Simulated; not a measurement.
# LuH3 (I4/mmm): convergence test of the k-point mesh from a Python script

Wanted for LuH3 (I4/mmm): a convergence test of the k-point mesh.

Computed with an electronic-structure code, driven from Python. Level of theory: DFT PBEsol, plane waves, PAW.

### Step 1. The system

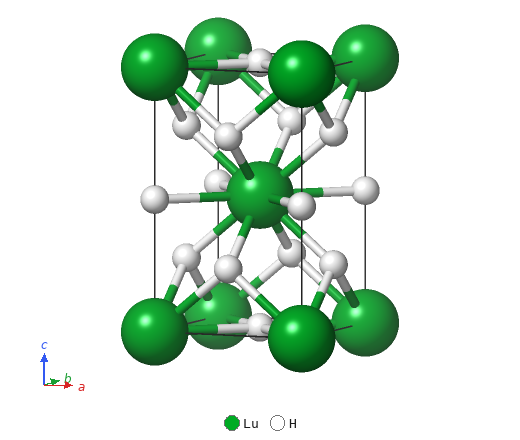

The structure that the script starts from, seen slightly off an axis (lutetium green, hydrogen white). The cell is the conventional one. Atoms on cell faces are repeated.

The script holds or builds the structure itself.

### Step 2. The script

luh3_kconv.py

```python
"""Convergence of LuH3 with the k-point mesh."""

import csv

import dft as az

TOLERANCE = 1e-07
SIGMA = 0.05

crystal = (
    az.Lattice.from_parameters(3.348162, 3.348162, 5.564404, alpha=90, beta=90, gamma=90)
    .space_group(139, hermann_mauguin="I4/mmm")
    .atom("Lu", (0.0, 0.0, 0.0))
    .atom("H", (0.0, 0.5, 0.25))
    .atom("H", (0.5, 0.5, 0.0))
    .primitive()
)

calculation = (
    crystal.calculation()
    .scf(tolerance=TOLERANCE)
    .functional(az.Functional.PBESOL)
    .occupations(az.OccupationsMethod.FERMI_DIRAC, width=SIGMA)
)

rows = []
for value in [(3, 3, 3), (4, 4, 4), (6, 6, 6), (7, 7, 7), (9, 9, 9), (12, 12, 12)]:
    data = calculation.kpoints(mesh=value).run(threads=1).report
    rows.append((value, data["free_energy_ev"] / len(data["lattice"]["sites"]), data["n_iterations"], data["n_kpoints"]))

with open("kconv.csv", "w", newline="") as handle:
    writer = csv.writer(handle)
    writer.writerow(["mesh", "F/atom (eV)", "iterations", "k-points"])
    writer.writerows([round(v, 5) if isinstance(v, float) else v for v in row] for row in rows)

# differences from the last row
for row in rows[:-1]:
    shift = 1000 * (row[1] - rows[-1][1])
    print(f"{row[0]}: {shift:+.2f} meV/atom" + ("  (within 5 meV)" if abs(shift) < 5 else ""))
```

### Step 3. Launch

On the command line:

```bash
> python luh3_kconv.py
```

Log:

```text
DeckWarning: basis.ecutwfc = 420 eV, auto-derived from the records' recommended cutoffs: set by Lu (normal level)
(3, 3, 3): +91.61 meV/atom
(4, 4, 4): +31.75 meV/atom
(6, 6, 6): +4.94 meV/atom  (within 5 meV)
(7, 7, 7): +2.10 meV/atom  (within 5 meV)
(9, 9, 9): +0.30 meV/atom  (within 5 meV)
```

(Warnings from the package without file and line.)

It took 8.7 s on 1 thread of Arm Neoverse V2, shared host; peak memory 0.41 GiB.

File kconv.csv afterwards:

```csv
mesh,F/atom (eV),iterations,k-points
"(3, 3, 3)",-3665.07109,6,6
"(4, 4, 4)",-3665.13095,6,13
"(6, 6, 6)",-3665.15777,7,30
"(7, 7, 7)",-3665.16061,7,40
"(9, 9, 9)",-3665.1624,7,75
"(12, 12, 12)",-3665.1627,7,163
```

Lines on the test bed's own set-up are left out of the output.

### Step 4. The runs side by side

One row for each of the 6 runs:

```tsv
run	k mesh	energy from run 6 (meV/atom)	SCF cycles	CPU time (s)
1	[3, 3, 3]	91.61	6	0.35
2	[4, 4, 4]	31.75	6	0.37
3	[6, 6, 6]	4.94	7	0.73
4	[7, 7, 7]	2.10	7	0.91
5	[9, 9, 9]	0.30	7	1.6
6	[12, 12, 12]	0.00	7	3.6
```

Energies are free energies F = E - TS of the smeared occupations. 

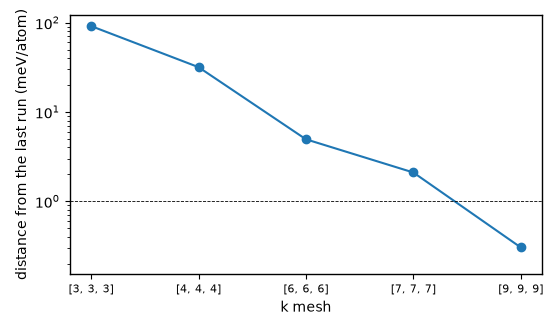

How far each run lies from the last one; the dashed line marks 1 meV/atom.

### Step 5. Summary of results

```
                              quantity           value
                         runs compared               6
       last run but one, from the last  +0.30 meV/atom
within 5 meV/atom of the last run from       [6, 6, 6]
```

In words: From 6×6×6 on it stays within 5 meV an atom of the value at 12×12×12; the first row (3×3×3) is off by 91.6 meV and the last but one by 0.30 meV. This cell is a computed structure, which may not be the phase found in nature. Shifts are counted from the finest mesh, which is itself no proven limit.
